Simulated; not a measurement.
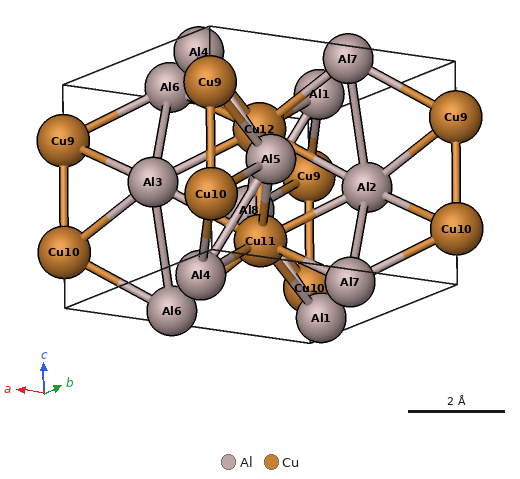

Fig. 1: The starting structure (ball-and-stick view of the cell of the calculation, seen at an oblique angle; atoms are numbered from 1 in the order of the input).

# Run report: Al₂Cu, geometry relaxation

Al₂Cu (C2/c, 12 atoms in the cell), computed with DFT r2SCAN, scalar-relativistic, plane waves, PAW, no spin polarisation.

The structure derives from a Materials Project entry. It belongs to a series of runs on one base structure; here: shear of c along a, cell held, atoms relaxed: +1.0 %. Figures and captions count atoms from 1; the log counts them from 0 in places.

**The program's output**
```
Warning: output.stress: scf.convergence.dr2_threshold = 6.4e-8 eV (the default of a walk held to its f_tol) is looser than the 1.2e-9 eV advised for a printed stress (1e-10 eV for each atom of the cell: 12). What an SCF threshold leaves in a stress goes as its square root, and in the free energy as the threshold itself, and one threshold admits the most on a small cell: of the crystals measured, under no hybrid functional and no lock of the moments, on runs that ended without the residual-converged pass, on stresses that held no estimate of that error, the worst erred by over 100 MPa in a component at 1e-7 eV an atom and by under 5 at 1e-10. Every solve of this run answers to scf.convergence.dr2_threshold, and the tensor of one is reported: a single SCF on the reported geometry and on this run's grids (its basis.xc_grid and basis.ecutrho_ratio typed), with scf.convergence.dr2_threshold at 1.2e-9 eV or tighter, prints it and tightens no other solve. Else set scf.convergence.dr2_threshold to 1.2e-9 eV or tighter. The threshold is an SCF's pass mark: one that does not reach it within its budget of iterations ends unconverged, or closes short of it on a stop that the run arms, and scf.convergence.dr2_threshold's page says what that costs each kind of run
Engine: dft, x86_64-unknown-linux-gnu
Pseudopotentials: kind: paw
Pseudopotential: Al, paw, valence charge 3, recommended cutoff 500 eV (meta_gga), Al.paw
Pseudopotential: Cu, paw, valence charge 19, recommended cutoff 500 eV (meta_gga), Cu.paw
Functional definition: r2SCAN
  parameter k0 = 0.174
  parameter k1 = 0.065
  parameter a1 = 4.9479
  exchange = r2scan_x(k0 = k0, k1 = k1, a1 = a1)
  correlation = r2scan_c
Crystal: 12 atoms, lattice volume = 172.706 Å³
Basis set: ecut = 500 eV, 4369 PW (Γ), exchange–correlation on 180×180×144 points (64 copies of the dense FFT grid, shifted against one another)
Bands: 62, of which v1, the nominal top of the filled ones, is band 50 counted from 1 (49 counted from 0)
Symmetry: 8 space group operations
Space group: C2/c (ITA 15), of the structure as read, at distance tolerance 5.6e-5 Å
k-points: 104 of 288
Non-local potential: Al, projectors of the file, l = 0: 2, l = 1: 2, l = 2: 1
Non-local potential: Cu, projectors of the file, l = 0: 3, l = 1: 2, l = 2: 3, l = 3: 1
PAW form: soft (Blöchl's): semilocal exchange-correlation on the pseudo side does not see the compensation charge
PAW frozen core: Al, regenerated for the run's functional (the file was generated under x = pbe(κ = 0.804, μ = 0.2195149727645171), c = pbe(β = 0.06672455060314922))
PAW frozen core: Cu, regenerated for the run's functional (the file was generated under x = pbe(κ = 0.804, μ = 0.2195149727645171), c = pbe(β = 0.06672455060314922))
PAW one-centre angular grid: Al, 302 points (default); XC on 160 Gauss nodes
PAW one-centre angular grid: Cu, 590 points (default); XC on 160 Gauss nodes
Initial density: superposition of atomic densities (neutral atoms: chi_scale 0, normalization atom), corrected by the library's trained network
Initial wavefunctions: pseudopotential atomic-orbital guess
Functional: x = r2scan, c = r2scan; τ floored in thin density (d = 2e-4 eV/Å³)
SCF iter   1: F=—  HF=-30850.256320 eV  |F-HF|=—  |Δ(HF+E_count)|=         —  Δρ=2.89e-2  dr2=1.10e0  dr2_τ=3.94e-2  ethr=1.77e-3  ⟨swp⟩=6.8  Hψ=26701  notcnv=0  defer=64
preconditioner: auto → Kerker (q_TF=auto, 2.491 Å⁻¹)  [metal: Δε(μ)=0.009 eV  Ē_g=7.899 eV  σ=0.100 eV  W_gap=0.05  n_scr=46 (ndim 8)  ℏωp=23.3 eV  f_vac=0.000  D(μ)=3.39/eV (n_scr^D=18)]
SCF iter   2: F=—  HF=-30850.320909 eV  |F-HF|=—  |Δ(HF+E_count)|=   6.46e-2  Δρ=2.22e-2  dr2=4.30e-1  dr2_τ=5.42e-3  ethr=1.10e-3  ⟨swp⟩=2.0  Hψ=11224  notcnv=0  defer=488
SCF iter   3: F=—  HF=-30850.184494 eV  |F-HF|=—  |Δ(HF+E_count)|=   1.36e-1  Δρ=5.90e-3  dr2=8.20e-2  dr2_τ=1.56e-4  ethr=4.30e-4  ⟨swp⟩=2.0  Hψ=9772  notcnv=0  defer=488
SCF iter   4: F=—  HF=-30850.166521 eV  |F-HF|=—  |Δ(HF+E_count)|=   1.80e-2  Δρ=1.86e-3  dr2=4.12e-3  dr2_τ=3.62e-5  ethr=8.20e-5  ⟨swp⟩=1.2  Hψ=7600  notcnv=0  defer=486
SCF iter   5: F=—  HF=-30850.167322 eV  |F-HF|=—  |Δ(HF+E_count)|=   8.02e-4  Δρ=6.82e-4  dr2=1.56e-3  dr2_τ=3.95e-6  ethr=4.12e-6  ⟨swp⟩=2.0  Hψ=8676  notcnv=0  defer=486
SCF iter   6: F=—  HF=-30850.166993 eV  |F-HF|=—  |Δ(HF+E_count)|=   3.29e-4  Δρ=3.38e-4  dr2=1.92e-4  dr2_τ=3.88e-7  ethr=1.56e-6  ⟨swp⟩=2.5  Hψ=9099  notcnv=0  defer=486
SCF iter   7: F=—  HF=-30850.166987 eV  |F-HF|=—  |Δ(HF+E_count)|=   6.59e-6  Δρ=5.67e-5  dr2=3.92e-6  dr2_τ=2.24e-8  ethr=1.92e-7  ⟨swp⟩=2.3  Hψ=8967  notcnv=0  defer=486
SCF iter   8: F=-30850.166986 eV  HF=-30850.166987 eV  |F-HF|=1.28e-7  |Δ(HF+E_count)|=   1.50e-7  Δρ=9.73e-6  dr2=1.78e-7  dr2_τ=7.22e-10  ethr=1.60e-9  ⟨swp⟩=9.8  Hψ=26853  notcnv=0
SCF 1 converged in 8 iterations: F = -30850.166986 eV  dr2 = 1.78e-7
  greatest PAW one-centre occupation: 1.000 electrons in one spin orbital (limit 2), on the Cu atom at site 11 (counted from 0), in its partial waves of l = 0
relax step   1: F+E_penalty+E_count = -30850.16698639 eV  Δ(F+E_penalty+E_count) = +0.000e0 eV  max|allowed force component| = 2.879e-2 eV/Å  Δτ_max = 0.0000 Å  (8 SCF iters, dr2 threshold 1.60e-6 eV, accepted)
Initial density: handed on by an earlier stage of this run
Initial wavefunctions: those handed on with the density
iter 1 solved again at ethr=2.53e-7 eV; its pass at ethr=3.10e-3 eV (dr2=2.53e-4 eV) is discarded
SCF iter   1: F=—  HF=-30850.166954 eV  |F-HF|=—  |Δ(HF+E_count)|=         —  Δρ=3.67e-4  dr2=2.48e-4  dr2_τ=1.15e-3  ethr=2.53e-7  ⟨swp⟩=2.0  Hψ=19688  notcnv=0  defer=492
preconditioner: auto → Kerker (q_TF=auto, 2.491 Å⁻¹)  [metal: Δε(μ)=0.011 eV  Ē_g=7.664 eV  σ=0.100 eV  W_gap=0.06  n_scr=46 (ndim 8)  ℏωp=23.3 eV  f_vac=0.000  D(μ)=3.17/eV (n_scr^D=18)]
SCF iter   2: F=—  HF=-30850.167892 eV  |F-HF|=—  |Δ(HF+E_count)|=   9.38e-4  Δρ=2.31e-4  dr2=1.47e-4  dr2_τ=5.24e-7  ethr=2.48e-7  ⟨swp⟩=2.0  Hψ=11133  notcnv=0  defer=492
SCF iter   3: F=—  HF=-30850.167857 eV  |F-HF|=—  |Δ(HF+E_count)|=   3.49e-5  Δρ=1.17e-4  dr2=1.81e-5  dr2_τ=1.35e-6  ethr=1.47e-7  ⟨swp⟩=2.0  Hψ=9502  notcnv=0  defer=492
SCF iter   4: F=—  HF=-30850.167843 eV  |F-HF|=—  |Δ(HF+E_count)|=   1.40e-5  Δρ=1.53e-4  dr2=2.44e-5  dr2_τ=2.44e-7  ethr=1.81e-8  ⟨swp⟩=2.0  Hψ=11158  notcnv=0  defer=492
SCF iter   5: F=—  HF=-30850.167838 eV  |F-HF|=—  |Δ(HF+E_count)|=   5.18e-6  Δρ=3.99e-5  dr2=1.90e-6  dr2_τ=2.78e-8  ethr=1.81e-8  ⟨swp⟩=2.0  Hψ=8332  notcnv=0  defer=492
SCF iter   6: F=—  HF=-30850.167837 eV  |F-HF|=—  |Δ(HF+E_count)|=   4.07e-7  Δρ=8.96e-6  dr2=1.08e-7  dr2_τ=1.73e-9  ethr=1.90e-9  ⟨swp⟩=2.1  Hψ=8340  notcnv=0  defer=492
SCF iter   7: F=-30850.167837 eV  HF=-30850.167837 eV  |F-HF|=3.21e-9  |Δ(HF+E_count)|=   1.99e-8  Δρ=1.63e-6  dr2=4.40e-9  dr2_τ=1.81e-11  ethr=6.40e-11  ⟨swp⟩=9.0  Hψ=24469  notcnv=0
SCF 2 converged in 7 iterations: F = -30850.167837 eV  dr2 = 4.40e-9
relax step   2: F+E_penalty+E_count = -30850.16783708 eV  Δ(F+E_penalty+E_count) = -8.507e-4 eV  max|allowed force component| = 4.144e-3 eV/Å  Δτ_max = 0.0048 Å  (7 SCF iters, accepted)
iter 1 solved again at ethr=4.38e-12 eV; its pass at ethr=3.10e-3 eV (dr2=4.38e-9 eV) is discarded
SCF iter   1: F=—  HF=-30850.167837 eV  |F-HF|=—  |Δ(HF+E_count)|=         —  Δρ=1.63e-6  dr2=4.40e-9  dr2_τ=1.81e-11  ethr=4.38e-12  ⟨swp⟩=1.0  Hψ=18200  notcnv=0
preconditioner: auto → Kerker (q_TF=auto, 2.491 Å⁻¹)  [metal: Δε(μ)=0.010 eV  Ē_g=7.665 eV  σ=0.100 eV  W_gap=0.06  n_scr=46 (ndim 8)  ℏωp=23.3 eV  f_vac=0.000  D(μ)=3.19/eV (n_scr^D=18)]
SCF iter   2: F=-30850.167837 eV  HF=-30850.167837 eV  |F-HF|=2.12e-9  |Δ(HF+E_count)|=  4.37e-11  Δρ=1.39e-6  dr2=1.92e-9  dr2_τ=1.54e-11  ethr=4.38e-12  ⟨swp⟩=3.1  Hψ=15256  notcnv=0
SCF 3 converged in 2 iterations: F = -30850.167837 eV  dr2 = 1.92e-9
```

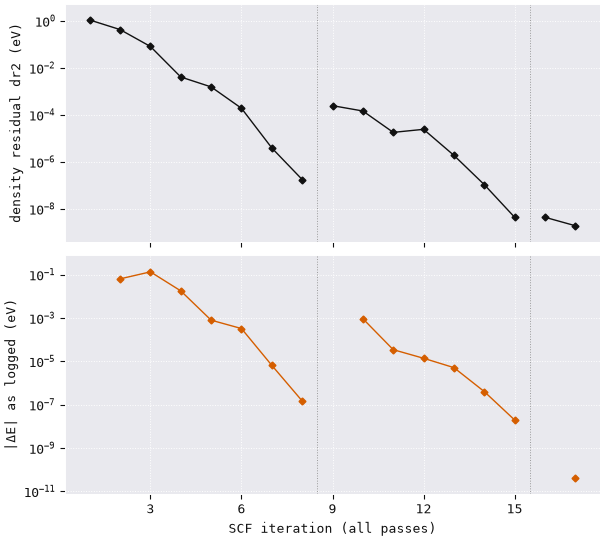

Fig. 2: Convergence of the self-consistent field: density residual dr2 and size of the energy change against the SCF iteration. Dotted lines part the SCF passes that the log prints in full.

```
SCF converged after 2 iterations
Free energy (F): -30850.167837 eV
Harris-Foulkes:  -30850.167837 eV  (|F-HF|=2.12e-9)
Internal energy: -30850.151912 eV  (E = F + TS)
E sigma→0 (E₀):  -30850.159874 eV
Entropy (-TS):   -0.015925 eV (-1.327 meV/atom)
Fermi energy:    10.853395 eV
--- Per-component energies (eV) ---
  E_band       = -1934.120794
  E_kinetic    = 1387.674822
  E_local      = -24758.281517  (includes V_loc(G=0)·N_el)
  E_nonlocal   = 1631.479405
  E_hartree    = 11233.898070
  E_xc         = -635.669744
  E_vxc        = -761.237287  (∫ρ·V_xc dr)
  E_paw        = -10474.591225  (= ΣΔE_a)
  E_vpaw       = -1950.094557  (= ΣTr[D̂ρ^β])
  E_aug_tail   = 0.000578  (compensation charges beyond the density's cutoff)
  E_vtau       = 48.548257  (kinetic-family band-sum trace: ∫τ·v_τ [+ j·A + Jᵃ·Aᵃ] dr)
  E_ewald      = -9232.977007
  E_core_change = -1.685296  (= ΣΔE_core)
  E_smearing   = -0.015925  (= −TS)
  E_closure    = -0.000000  (closes the sum)
  Σ components = -30850.167837   (vs F -30850.167837, Δ=0.00e0)
--- Forces (eV/Å), atoms counted from 1 ---
  atom   1  Al    -0.00189371     0.00167474     0.00405369
  atom   2  Al    -0.00189371    -0.00167474     0.00405369
  atom   3  Al     0.00189371     0.00167474    -0.00405369
  atom   4  Al     0.00189371    -0.00167474    -0.00405369
  atom   5  Al    -0.00189371     0.00167474     0.00405369
  atom   6  Al    -0.00189371    -0.00167474     0.00405369
  atom   7  Al     0.00189371     0.00167474    -0.00405369
  atom   8  Al     0.00189371    -0.00167474    -0.00405369
  atom   9  Cu     0.00000000     0.00415592    -0.00000000
  atom  10  Cu    -0.00000000    -0.00415592     0.00000000
  atom  11  Cu     0.00000000     0.00415592    -0.00000000
  atom  12  Cu    -0.00000000    -0.00415592     0.00000000
  max |Σ_I F_I| component: 1.56e-17 eV/Å
--- Stress (GPa, compression-positive) ---
        0.174971       0.000000      -0.599504
        0.000000       0.171933      -0.000000
       -0.599504      -0.000000      -0.146867
  P = ⅓ Tr σ = 0.0667 GPa (0.667 kbar)
--- Band table (eV; the first three rows and the last of 104) ---
  k-point 0: bands = ["-106.9478", "-106.9478", "-106.9370", "-106.9370", "-62.7688", "-62.7688", "-62.7688", "-62.7687", "-62.7625", "-62.7625", "-62.7579", "-62.7579", "-62.7574", "-62.7574", "-62.6479", "-62.6478", "-0.8860", "3.2381", "3.2409", "3.4227", "3.4236", "4.9640", "5.0810", "5.2998", "5.2999", "5.3522", "5.6265", "5.6269", "5.9376", "6.0864", "6.2983", "6.4045", "6.4047", "6.4285", "6.7553", "6.7952", "7.1070", "7.2365", "7.3813", "7.3814", "7.3888", "7.3889", "7.5175", "7.5176", "8.6520", "8.8622", "9.1964", "9.3756", "9.3909", "9.8378", "10.7531", "10.8366", "12.4833", "12.5410", "12.6442", "13.5629", "13.8482", "13.8908", "14.3277", "15.5389", "15.9397", "15.9739"]
  k-point 1: bands = ["-106.9474", "-106.9474", "-106.9375", "-106.9375", "-62.7684", "-62.7684", "-62.7684", "-62.7683", "-62.7596", "-62.7596", "-62.7584", "-62.7583", "-62.7564", "-62.7564", "-62.6522", "-62.6522", "-0.7779", "3.3313", "3.3603", "3.5031", "3.5050", "4.0630", "5.1308", "5.2718", "5.2720", "5.4309", "5.6616", "5.6618", "6.1254", "6.3115", "6.3154", "6.3569", "6.4191", "6.5557", "6.7379", "6.7801", "7.0466", "7.0599", "7.0649", "7.2561", "7.3601", "7.3602", "7.9065", "7.9067", "8.5556", "8.7275", "8.9340", "8.9382", "9.2138", "9.2505", "10.3127", "12.2467", "12.8813", "13.0944", "13.1461", "13.1933", "13.2164", "13.4637", "13.5467", "16.5172", "16.6555", "16.6559"]
  k-point 2: bands = ["-106.9462", "-106.9462", "-106.9386", "-106.9386", "-62.7672", "-62.7672", "-62.7672", "-62.7672", "-62.7597", "-62.7597", "-62.7595", "-62.7595", "-62.7451", "-62.7451", "-62.6646", "-62.6646", "-0.4550", "2.8490", "3.6075", "3.7081", "3.7377", "3.7500", "5.1616", "5.1622", "5.2718", "5.6551", "5.7649", "5.7651", "5.9375", "6.2187", "6.2378", "6.3643", "6.4604", "6.6885", "6.7199", "6.7203", "6.7375", "6.8403", "6.8480", "7.3104", "7.3104", "7.3155", "7.4554", "8.1248", "8.1284", "8.3677", "8.5081", "8.5132", "8.9600", "10.4286", "10.4581", "11.8095", "11.9418", "11.9956", "12.5525", "14.0210", "14.6731", "14.6789", "15.1986", "17.0153", "17.0190", "17.3870"]
  k-point 103: bands = ["-106.9424", "-106.9424", "-106.9424", "-106.9424", "-62.7634", "-62.7634", "-62.7634", "-62.7634", "-62.7633", "-62.7633", "-62.7633", "-62.7633", "-62.7050", "-62.7050", "-62.7050", "-62.7050", "2.8613", "2.8613", "2.8613", "2.8613", "2.9150", "2.9150", "2.9150", "2.9150", "6.2661", "6.2661", "6.2661", "6.2661", "6.3104", "6.3104", "6.3104", "6.3104", "6.3299", "6.3299", "6.3299", "6.3299", "6.5990", "6.5990", "6.5990", "6.5990", "6.7906", "6.7906", "6.7906", "6.7906", "11.2314", "11.2314", "11.2314", "11.2314", "11.5018", "11.5018", "11.5018", "11.5018", "12.6995", "12.6995", "12.6995", "12.6995", "13.4755", "13.4755", "13.4755", "13.4755", "16.5436", "16.5436"]
--- Relaxed structure (2 steps of the walk, 2 accepted, 0 SCFs on fresh bases) ---
  F+E_penalty+E_count = -30850.16783708 eV   max|allowed force component| = 4.144e-3 eV/Å
  atoms:
    - { symbol: Al, position: [0.15915170644017906, 0.3408309795463638, 0.0008428305337433852] }
    - { symbol: Al, position: [0.1591517064401791, 0.6591690204536361, 0.5008428305337433] }
    - { symbol: Al, position: [0.8408482935598208, 0.3408309795463638, 0.4991571694662566] }
    - { symbol: Al, position: [0.8408482935598208, 0.6591690204536361, -0.000842830533743385] }
    - { symbol: Al, position: [0.659151706440179, 0.8408309795463638, 0.5008428305337433] }
    - { symbol: Al, position: [0.6591517064401791, 0.15916902045363618, 0.0008428305337433852] }
    - { symbol: Al, position: [0.34084829355982094, 0.8408309795463638, -0.000842830533743385] }
    - { symbol: Al, position: [0.3408482935598208, 0.15916902045363618, 0.4991571694662566] }
    - { symbol: Cu, position: [-8.673617379884035e-19, 0.0003544757325378264, 0.75] }
    - { symbol: Cu, position: [0.0, -0.0003544757325378265, 0.25] }
    - { symbol: Cu, position: [0.49999999999999994, 0.5003544757325378, 0.25] }
    - { symbol: Cu, position: [0.5, 0.49964552426746217, 0.75] }
```

**Trajectory as extended XYZ (Å, eV, eV/Å), 2 frames, from step=1 to step=2**
```
12
Lattice="5.9908 0.0000 0.0000 0.0000 5.9908 0.0000 0.0481 0.0000 4.8122" Properties=species:S:1:pos:R:3:forces:R:3 step=1 energy=-30850.16699
Al    0.9553    2.0401    0.0000   -0.0183   0.0169   0.0288
Al    0.9794    3.9507    2.4061   -0.0183  -0.0169   0.0288
Al    5.0595    2.0401    2.4061    0.0183   0.0169  -0.0288
Al    5.0355    3.9507    0.0000    0.0183  -0.0169  -0.0288
Al    3.9748    5.0355    2.4061   -0.0183   0.0169   0.0288
Al    3.9507    0.9553    0.0000   -0.0183  -0.0169   0.0288
Al    2.0401    5.0355    0.0000    0.0183   0.0169  -0.0288
Al    2.0641    0.9553    2.4061    0.0183  -0.0169  -0.0288
Cu    0.0361    0.0000    3.6091    0.0000   0.0056   0.0000
Cu    0.0120    0.0000    1.2030    0.0000  -0.0056   0.0000
Cu    3.0074    2.9954    1.2030    0.0000   0.0056   0.0000
Cu    3.0315    2.9954    3.6091    0.0000  -0.0056   0.0000
12
Lattice="5.9908 0.0000 0.0000 0.0000 5.9908 0.0000 0.0481 0.0000 4.8122" Properties=species:S:1:pos:R:3:forces:R:3 step=2 energy=-30850.16784
Al    0.9535    2.0418    0.0041   -0.0019   0.0017   0.0041
Al    0.9775    3.9489    2.4101   -0.0019  -0.0017   0.0041
Al    5.0614    2.0418    2.4020    0.0019   0.0017  -0.0041
Al    5.0373    3.9489   -0.0041    0.0019  -0.0017  -0.0041
Al    3.9729    5.0372    2.4101   -0.0019   0.0017   0.0041
Al    3.9489    0.9535    0.0041   -0.0019  -0.0017   0.0041
Al    2.0419    5.0372   -0.0041    0.0019   0.0017  -0.0041
Al    2.0660    0.9535    2.4020    0.0019  -0.0017  -0.0041
Cu    0.0361    0.0021    3.6091    0.0000   0.0041   0.0000
Cu    0.0120   -0.0021    1.2030    0.0000  -0.0041   0.0000
Cu    3.0074    2.9975    1.2030    0.0000   0.0041   0.0000
Cu    3.0315    2.9933    3.6091    0.0000  -0.0041   0.0000
```

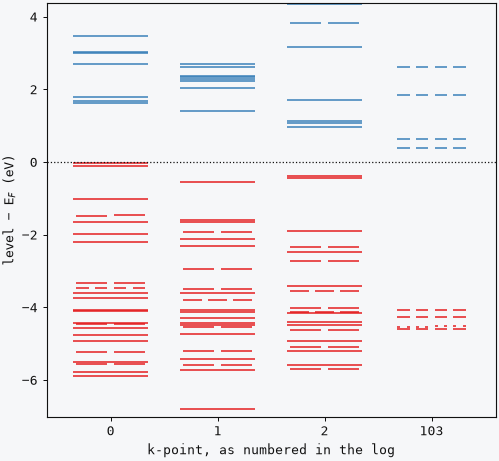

Fig. 3: Kohn–Sham levels near the Fermi level (dotted) at the few k-points that the log prints; levels within 0.02 eV of each other stand side by side. The system is metallic on the full mesh.

This output came from the following input.

**Input**
```yaml
crystal:
  lattice:
    - [5.9907795354, 0.0, 0.0]
    - [0.0, 5.9907795354, 0.0]
    - [0.0481215955, 0.0, 4.8121595456]
  atoms:
    - { symbol: Al, position: [0.1594629516, 0.3405370484, 0.0] }
    - { symbol: Al, position: [0.1594629516, 0.6594629516, 0.5] }
    - { symbol: Al, position: [0.8405370484, 0.3405370484, 0.5] }
    - { symbol: Al, position: [0.8405370484, 0.6594629516, 0.0] }
    - { symbol: Al, position: [0.6594629516, 0.8405370484, 0.5] }
    - { symbol: Al, position: [0.6594629516, 0.1594629516, 0.0] }
    - { symbol: Al, position: [0.3405370484, 0.8405370484, 0.0] }
    - { symbol: Al, position: [0.3405370484, 0.1594629516, 0.5] }
    - { symbol: Cu, position: [0.0, 0.0, 0.75] }
    - { symbol: Cu, position: [0.0, 0.0, 0.25] }
    - { symbol: Cu, position: [0.5, 0.5, 0.25] }
    - { symbol: Cu, position: [0.5, 0.5, 0.75] }
basis:
  ecutwfc: 500
kpoints:
  mp_grid: { grid: [6, 6, 8] }
hamiltonian:
  xc: r2scan
scf:
  occupations: { method: gaussian, width: 0.1 }
output:
  forces: true
  stress: true
  eigenvalues: true
relax:
  adjacent_minimum: "off"
  f_tol: 0.008
  max_steps: 40
```

Command:
```bash
dft run input.yaml --threads 1 --pin off --max-ram 2560MiB --backend cpu --events-out ev --progress --plain --runs-dir out
```

**Key numbers**

| quantity | value |
| --- | --- |
| outcome | converged |
| space group (tolerance 0.01 Å) | C2/c (15) |
| electrons treated | 100 |
| free energy | −30850.1678 eV |
| Fermi energy | 10.853 eV |
| gap on the k-point mesh | none (metallic) |
| pressure | 0.07 GPa |
| final volume | 172.71 Å³ |
| largest force (length of the vector) at the end | 0.005 eV/Å |
| final cell | a = 5.991 Å, b = 5.991 Å, c = 4.812 Å, α = 90.00°, β = 89.43°, γ = 90.00° |
| hardware | 1 thread of Intel Xeon @ 2.50GHz (Skylake/Cascade Lake), 32 GiB of memory available, shared host |
| wall time | 5.7 min |
| peak memory | 1.4 GiB |

**Notes**

Warnings of the run: the SCF threshold is looser than advised for the printed stress.
